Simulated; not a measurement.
# Vibrational spectrum of crystalline AgBr

AgBr in the cubic space group Fm3̄m, a = 5.584 Å. The plot shows phonons computed with LDA by density-functional perturbation theory on 4 × 4 × 4 wavevectors (a plane-wave cutoff of 420 eV and 12 × 12 × 12 k-points), at the computed lattice constants. The density of states beside it is slightly smoothed.

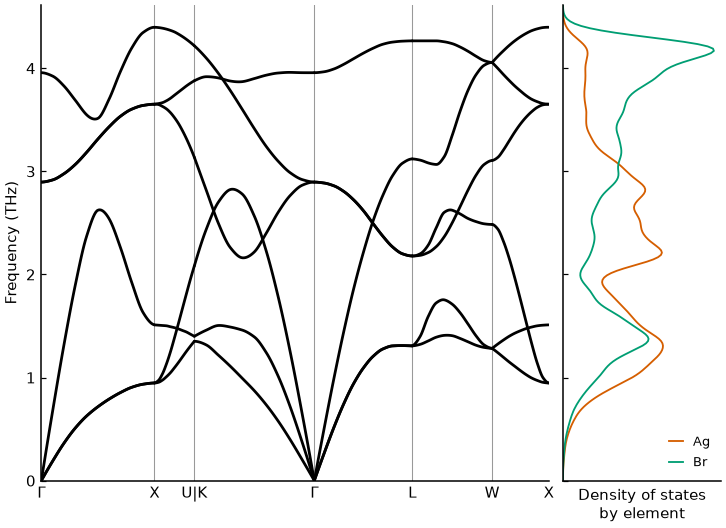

Half of the modes lie below 2.52 THz. The slopes of the acoustic branches next to Γ give speeds of sound towards X of 1.1 km/s for the two transverse waves and 3.8 km/s for the longitudinal one. At 300 K the thermal energy kT corresponds to 6.25 THz; the harmonic heat capacity then reaches 98 % of the classical 3R per mole of atoms. The LO–TO splitting is included. It puts the highest mode at Γ, approached from X, at 3.96 THz; without it all modes there would lie at 2.90 THz or below.

| point | frequencies (THz) |
| --- | --- |
| Γ | 0.00 (3×), 2.90 (2×), 3.96 |
| X | 0.95 (2×), 1.51, 3.65 (2×), 4.40 |
| U, K | 1.35, 1.40, 2.08, 3.14, 3.88, 4.22 |
| L | 1.31 (2×), 2.18 (2×), 3.12, 4.27 |
| W | 1.28 (2×), 2.49, 3.11, 4.06 (2×) |

Run time: 4.7 min on 4 threads of Arm Neoverse V1, shared host (DFPT phonons, LDA, AgBr, 2 atoms, k-mesh 12×12×12, cutoff 420 eV, q-mesh 4×4×4).
